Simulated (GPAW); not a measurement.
# A GW run on SrAlGeH (P3m1) in GPAW, with inputs changed

A base run on SrAlGeH (P3m1), then changed inputs.

Calculated with GPAW 26.7.0; LDA and many-body steps on it, plane waves.

## (1) Set-up

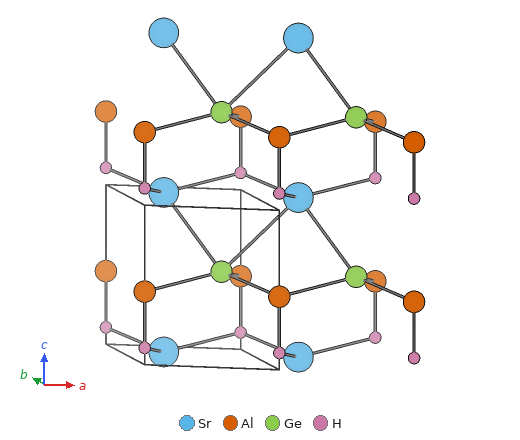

Start, viewed slightly off an axis; strontium blue, aluminium orange, germanium green, hydrogen pink. 2×1×2 cells are drawn. Some periodic images of atoms are drawn too.

As a file:

```cif
data_structure
_symmetry_space_group_name_H-M 'P 1'
_symmetry_Int_Tables_number 1
_cell_length_a 4.2658
_cell_length_b 4.2658
_cell_length_c 4.9673
_cell_angle_alpha 90.000
_cell_angle_beta 90.000
_cell_angle_gamma 120.000
_cell_volume 78.28
loop_
_atom_site_label
_atom_site_type_symbol
_atom_site_fract_x
_atom_site_fract_y
_atom_site_fract_z
_atom_site_occupancy
Sr1 Sr 0.33333 0.66667 0.00460 1
Al2 Al 0.00000 0.00000 0.45805 1
Ge3 Ge 0.66667 0.33333 0.56130 1
H4 H 0.00000 0.00000 0.10525 1
```

The cell and positions are those that the Materials Project relaxed with its own functionals (PBE, PBE+U or r2SCAN), kept fixed.

## (2) Base

This step: GPAW 26.7.0; G0W0 on LDA, plane waves, PAW.

G0W0 replaces the xc potential by the self-energy, built once from these orbitals. Only a window of levels is corrected, while the sums run over the empty bands that the input names.

Contents of run.py:

```python
import json
import numpy as np
from gpaw.mpi import world
from gpaw.response.g0w0 import G0W0

gw = G0W0('full.gpw',
    filename='gw',
    kpts=[0, 1, 2],
    bands=(7, 11),
    ecut=39,
    nbands=43,
    integrate_gamma='WS',
    ppa=True)
gw.calculate()
res = {mode: {k: v for k, v in r.items() if k != 'sigma_eskwn'}
       for mode, r in gw.all_results.items()}

if world.rank == 0:
    with open('result.json', 'w') as f:
        json.dump(res, f, default=lambda x: x.tolist())
```

On the command line:

```console
mpirun -n 4 gpaw python run.py
```

Numbers of over 12 decimals in the logs are rounded to 6 here.

The program printed:

```text
Using integrator: PointIntegrator
FrequencyGridDescriptor(from 0.000+0.000j to 0.000+27.211j eV, 2 points)
Nonperiodic BCs:  [False False False]
Using integrator: PointIntegrator
FrequencyGridDescriptor(from 0.000+0.000j to 0.000+27.211j eV, 2 points)
Nonperiodic BCs:  [False False False]
  ___  _ _ _
 |   || | | |
 | | || | | |
 |__ ||_____|
 |___|

BZ k-points: Symmetries present (total): 6

  [... matrices ...]
18 k-points: 3 x 3 x 2 Monkhorst-Pack grid + [0.000000,0.000000,1/4]
6 k-points in the irreducible part of the Brillouin zone
       k-points in crystal coordinates                weights
   0:     0.00000000    0.00000000    0.00000000          1/18
   1:     0.00000000    0.00000000    0.50000000          1/18
   2:     0.33333333    0.00000000    0.00000000          6/18
   3:     0.33333333    0.00000000    0.50000000          6/18
   4:     0.33333333    0.33333333    0.00000000          2/18
   5:     0.33333333    0.33333333    0.50000000          2/18

Distributing spins, k-points and bands (1 x 3 x 4) over 4 processes
Number of blocks: 1

Quasi particle states:
k-points (IBZ indices): [0, 1, 2]
Band range: (7, 11)
  [... matrices ...]
Computational parameters:
Plane wave cut-off: 39 eV
Number of bands: 43
Coulomb cutoff: None
Broadening: 0.1 eV

fxc modes: GW
Kernel: RPA
Using Godby-Needs plasmon-pole approximation:
  Fitting energy: i*E0, E0 = 1.000 Hartree
Summing all q:

Calculating screened Coulomb potential
No Coulomb truncation
FrequencyGridDescriptor(from 0.000+0.000j to 0.000+27.211j eV, 2 points)
Removing empty qpoint cache files...

Calculating chi0 body with:
    Ground state adapter containing:
    Number of spins: 1
    Number of kpoints: 18
    Number of irreducible kpoints: 6
    Number of completely occupied states: 9
    Number of partially occupied states: 9
    Occupied states memory: 2.574921 M / cpu

    Linear response parametrization:
    q_c: [0.0, 0.0, 0.0]
    Number of frequency points: 2
    Planewave cutoff: 39.0
    Number of bands: 43
    Number of planewaves: 41
    Broadening (eta): 1e-06
    comm.size: 4
    kncomm.size: 4
    blockcomm.size: 1

    Memory estimate of potentially large arrays:
        chi0_wGG: 0.051300 M / cpu
Integrating chi0 body.

Symmetries of q_c:
    Direct symmetries (Uq -> q): 6
    Indirect symmetries (TUq -> q): 6
In total 12 allowed symmetries.

  [... matrices ...]
6 groups of equivalent kpoints. 66.666667% reduction.

Integral kind: response function
Integrating chi0 head and wings.

Symmetries of q_c:
    Direct symmetries (Uq -> q): 6
    Indirect symmetries (TUq -> q): 6
In total 12 allowed symmetries.

  [... matrices ...]
6 groups of equivalent kpoints. 66.666667% reduction.

Integral kind: response function wings

Calculating chi0 body with:
    Ground state adapter containing:
    Number of spins: 1
    Number of kpoints: 18
    Number of irreducible kpoints: 6
    Number of completely occupied states: 9
    Number of partially occupied states: 9
    Occupied states memory: 2.574921 M / cpu

[... the further q-points ...]

Results:
f:      Occupation numbers
eps:     KS-eigenvalues [eV]
vxc:     KS vxc [eV]
exx:     Exact exchange [eV]
sigma:   Self-energies [eV]
dsigma:  Self-energy derivatives
Z:       Renormalization factors
qp:      QP-energies [eV]

k-point 0 (0): (0.000, 0.000, 0.000)                GW
band       f     eps     vxc     exx   sigma  dsigma       Z      qp
                                                                   GW
   7   1.000   4.710 -12.355 -13.599   1.658  -0.276   0.783   5.034
   8   1.000   4.710 -12.355 -13.599   1.658  -0.276   0.783   5.034
   9   0.000   6.538 -12.143  -7.671  -3.375  -0.272   0.786   7.400
  10   0.000   8.419 -11.311  -6.574  -3.681  -0.275   0.784   9.246

k-point 1 (1): (0.000, 0.000, 0.500)                GW
band       f     eps     vxc     exx   sigma  dsigma       Z      qp
                                                                   GW
   7   1.000   5.119 -12.798 -14.069   1.719  -0.274   0.785   5.471
   8   1.000   5.294 -11.680 -12.768   1.429  -0.271   0.787   5.562
[...]
k-point 2 (2): (0.333, 0.000, 0.000)                GW
band       f     eps     vxc     exx   sigma  dsigma       Z      qp
                                                                   GW
[...]
8   1.000   4.393 -11.160 -12.214   1.383  -0.280   0.781   4.649
   9   0.000   6.305 -10.843  -6.656  -3.322  -0.267   0.790   6.988
  10   0.000   7.534 -11.013  -6.564  -3.503  -0.260   0.794   8.285
```

Run time: 11 s. Hardware: 4 MPI ranks of Arm Neoverse V1, shared host; peak memory 1.3 GiB.

This step gave:

```yaml
g0w0_gap_on_the_points_computed: 1.426 eV
least_direct_g0w0_gap_on_the_computed_points: 2.132 eV
z_at_the_valence_top: 0.7871
z_at_the_conduction_bottom: 0.7895
starting_gap_on_the_mesh: 1.011 eV
k_of_the_valence_top: 0, 0, 0.5
k_of_the_conduction_bottom: 0.3333, 0, 0
```

The gap on the mesh goes from 1.01 eV to 1.43 eV, a correction of +0.41 eV.

## (3) Low response cutoff

Edit run.py of step 2 so:

```diff
@@ -9,4 +9,4 @@
     bands=(7, 11),
-    ecut=39,
-    nbands=43,
+    ecut=10,
+    nbands=66,
     integrate_gamma='WS',
```

On the command line:

```console
mpirun -n 4 gpaw python run.py
```

The program printed:

```text
Using integrator: PointIntegrator
FrequencyGridDescriptor(from 0.000+0.000j to 0.000+27.211j eV, 2 points)
Nonperiodic BCs:  [False False False]
Using integrator: PointIntegrator
FrequencyGridDescriptor(from 0.000+0.000j to 0.000+27.211j eV, 2 points)
Nonperiodic BCs:  [False False False]
  ___  _ _ _
 |   || | | |
 | | || | | |
 |__ ||_____|
 |___|

BZ k-points: Symmetries present (total): 6

  [... matrices ...]
18 k-points: 3 x 3 x 2 Monkhorst-Pack grid + [0.000000,0.000000,1/4]
6 k-points in the irreducible part of the Brillouin zone
       k-points in crystal coordinates                weights
   0:     0.00000000    0.00000000    0.00000000          1/18
   1:     0.00000000    0.00000000    0.50000000          1/18
   2:     0.33333333    0.00000000    0.00000000          6/18
   3:     0.33333333    0.00000000    0.50000000          6/18
   4:     0.33333333    0.33333333    0.00000000          2/18
   5:     0.33333333    0.33333333    0.50000000          2/18

Distributing spins, k-points and bands (1 x 3 x 4) over 4 processes
Number of blocks: 1

Quasi particle states:
k-points (IBZ indices): [0, 1, 2]
Band range: (7, 11)
  [... matrices ...]
Computational parameters:
Plane wave cut-off: 10 eV
Number of bands: 66
Coulomb cutoff: None
Broadening: 0.1 eV

fxc modes: GW
Kernel: RPA
Using Godby-Needs plasmon-pole approximation:
  Fitting energy: i*E0, E0 = 1.000 Hartree
Summing all q:

Calculating screened Coulomb potential
No Coulomb truncation
FrequencyGridDescriptor(from 0.000+0.000j to 0.000+27.211j eV, 2 points)
Removing empty qpoint cache files...

Calculating chi0 body with:
    Ground state adapter containing:
    Number of spins: 1
    Number of kpoints: 18
    Number of irreducible kpoints: 6
    Number of completely occupied states: 9
[...]
Memory estimate of potentially large arrays:
        chi0_wGG: 0.000274658 M / cpu
Integrating chi0 body.

Symmetries of q_c:
    Direct symmetries (Uq -> q): 6
    Indirect symmetries (TUq -> q): 6
In total 12 allowed symmetries.

  [... matrices ...]
6 groups of equivalent kpoints. 66.666667% reduction.

Integral kind: response function
Integrating chi0 head and wings.

Symmetries of q_c:
    Direct symmetries (Uq -> q): 6
    Indirect symmetries (TUq -> q): 6
In total 12 allowed symmetries.

  [... matrices ...]
6 groups of equivalent kpoints. 66.666667% reduction.

Integral kind: response function wings

Calculating chi0 body with:
    Ground state adapter containing:
    Number of spins: 1
    Number of kpoints: 18
    Number of irreducible kpoints: 6
    Number of completely occupied states: 9
    Number of partially occupied states: 9
    Occupied states memory: 2.574921 M / cpu

[... the further q-points ...]

Results:
f:      Occupation numbers
eps:     KS-eigenvalues [eV]
vxc:     KS vxc [eV]
exx:     Exact exchange [eV]
sigma:   Self-energies [eV]
dsigma:  Self-energy derivatives
Z:       Renormalization factors
qp:      QP-energies [eV]

k-point 0 (0): (0.000, 0.000, 0.000)                GW
band       f     eps     vxc     exx   sigma  dsigma       Z      qp
                                                                   GW
   7   1.000   4.710 -12.355 -13.599   1.900  -0.233   0.811   5.242
   8   1.000   4.710 -12.355 -13.599   1.900  -0.233   0.811   5.242
   9   0.000   6.538 -12.143  -7.671  -3.101  -0.230   0.813   7.652
[...]
k-point 1 (1): (0.000, 0.000, 0.500)                GW
band       f     eps     vxc     exx   sigma  dsigma       Z      qp
                                                                   GW
[...]
k-point 2 (2): (0.333, 0.000, 0.000)                GW
band       f     eps     vxc     exx   sigma  dsigma       Z      qp
                                                                   GW
[...]
9   0.000   6.305 -10.843  -6.656  -3.048  -0.230   0.813   7.231
  10   0.000   7.534 -11.013  -6.564  -3.221  -0.229   0.814   8.534
```

It took 11 s on 4 MPI ranks; peak memory 1.3 GiB.

Numbers from this step:

```
G0W0 gap on the points computed              : 1.508 eV
least direct G0W0 gap on the computed points : 2.230 eV
Z at the valence top                         : 0.8141
Z at the conduction bottom                   : 0.8131
starting gap on the mesh                     : 1.011 eV
k of the valence top                         : 0, 0, 0.5
k of the conduction bottom                   : 0.3333, 0, 0
```

## (4) More bands than the file holds

Edit run.py of step 3 so:

```diff
@@ -9,4 +9,4 @@
     bands=(7, 11),
-    ecut=10,
-    nbands=66,
+    ecut=52,
+    nbands=819,
     integrate_gamma='WS',
```

On the command line:

```console
mpirun -n 4 gpaw python run.py
```

The program printed:

```text
Using integrator: PointIntegrator
FrequencyGridDescriptor(from 0.000+0.000j to 0.000+27.211j eV, 2 points)
Nonperiodic BCs:  [False False False]
Using integrator: PointIntegrator
FrequencyGridDescriptor(from 0.000+0.000j to 0.000+27.211j eV, 2 points)
Nonperiodic BCs:  [False False False]
  ___  _ _ _
 |   || | | |
 | | || | | |
 |__ ||_____|
 |___|

BZ k-points: Symmetries present (total): 6

  [... matrices ...]
18 k-points: 3 x 3 x 2 Monkhorst-Pack grid + [0.000000,0.000000,1/4]
6 k-points in the irreducible part of the Brillouin zone
       k-points in crystal coordinates                weights
   0:     0.00000000    0.00000000    0.00000000          1/18
   1:     0.00000000    0.00000000    0.50000000          1/18
   2:     0.33333333    0.00000000    0.00000000          6/18
   3:     0.33333333    0.00000000    0.50000000          6/18
   4:     0.33333333    0.33333333    0.00000000          2/18
   5:     0.33333333    0.33333333    0.50000000          2/18

Distributing spins, k-points and bands (1 x 3 x 4) over 4 processes
Number of blocks: 1

Quasi particle states:
k-points (IBZ indices): [0, 1, 2]
Band range: (7, 11)
  [... matrices ...]
Computational parameters:
Plane wave cut-off: 52 eV
Number of bands: 819
Coulomb cutoff: None
Broadening: 0.1 eV

fxc modes: GW
Kernel: RPA
Using Godby-Needs plasmon-pole approximation:
  Fitting energy: i*E0, E0 = 1.000 Hartree
Summing all q:

Calculating screened Coulomb potential
No Coulomb truncation
FrequencyGridDescriptor(from 0.000+0.000j to 0.000+27.211j eV, 2 points)
Removing empty qpoint cache files...

Calculating chi0 body with:
    Ground state adapter containing:
    Number of spins: 1
    Number of kpoints: 18
    Number of irreducible kpoints: 6
    Number of completely occupied states: 9
    Number of partially occupied states: 9
    Occupied states memory: 2.574921 M / cpu

    Linear response parametrization:
    q_c: [0.0, 0.0, 0.0]
    Number of frequency points: 2
    Planewave cutoff: 52.0
    Number of bands: 819
    Number of planewaves: 71
    Broadening (eta): 1e-06
    comm.size: 4
    kncomm.size: 4
    blockcomm.size: 1

    Memory estimate of potentially large arrays:
        chi0_wGG: 0.153839 M / cpu
Integrating chi0 body.

Symmetries of q_c:
    Direct symmetries (Uq -> q): 6
    Indirect symmetries (TUq -> q): 6
In total 12 allowed symmetries.

  [... matrices ...]
6 groups of equivalent kpoints. 66.666667% reduction.

Integral kind: response function

--- the script ended with ---
AssertionError: Increase GS-nbands or decrease chi0-nbands!
```

Run time: 13 s. Hardware: 4 MPI ranks; peak memory 1.1 GiB.

The run stopped with an error after 13 s.

The program's words: AssertionError: Increase GS-nbands or decrease chi0-nbands!

The fault put into this input: more bands than the file holds.

## (5) Side by side

Times are wall times on 4 MPI ranks of Arm Neoverse V1, shared host, good to a factor of about two.

| run | mesh | bands | screening cutoff (eV) | DFT gap (eV) | gap on the mesh (eV) | direct (eV) | time |
| --- | --- | --- | --- | --- | --- | --- | --- |
| base | 3×3×2 | 43 | 39 | 1.011 | 1.426 | 2.132 | 11 s |
| low response cutoff | 3×3×2 | 66 | 10 | 1.011 | 1.508 | 2.230 | 11 s |

## (6) Summary of results

```
base                : 1.426 eV
low response cutoff : 1.508 eV
known limits        : not at the basis limit; no spin-orbit coupling; coarse k mesh
```

**Reading.** Low response cutoff: +0.082 eV against base (keys changed: ecut_chi and nbands; the shift is their joint effect). Bands and cutoff are finite, so the gap is not at the basis limit. The miss can reach some tenths of an eV and take either sign; the mesh is an error of its own. These stock PAW sets were not made for GW; the filled d or f shell of Ge lies in the frozen core, which bears on start and correction. In the G0W0 runs levels were corrected at 3 k points alone, so a gap called «on the mesh» is the least over those, and an edge elsewhere would be missed. A denser mesh or path gives a starting gap of 0.63 eV: the GW mesh misses a band edge, so its gaps are not the fundamental one. The 3×3×2 mesh is coarse for this cell, which bears on the long-range parts of exchange and screening. The many-body steps are scalar-relativistic: spin-orbit coupling is not in them.

[Paths, hosts, dates, memory and timing lines, banners, echoed tables and standing remarks are left out of the program output.]

[Logs are printed without paths, hosts, clocks, repeated set-up lines and the standing remarks that a program may print on its own settings, such as how far it seeks lower states.]

[Runs of the session that timed out or met a known fault of the program may be left out.]

[Hosts, paths, dates, database ids (printed as entryN), source tags and the programs' standing remarks are cut or masked in the printed files.]
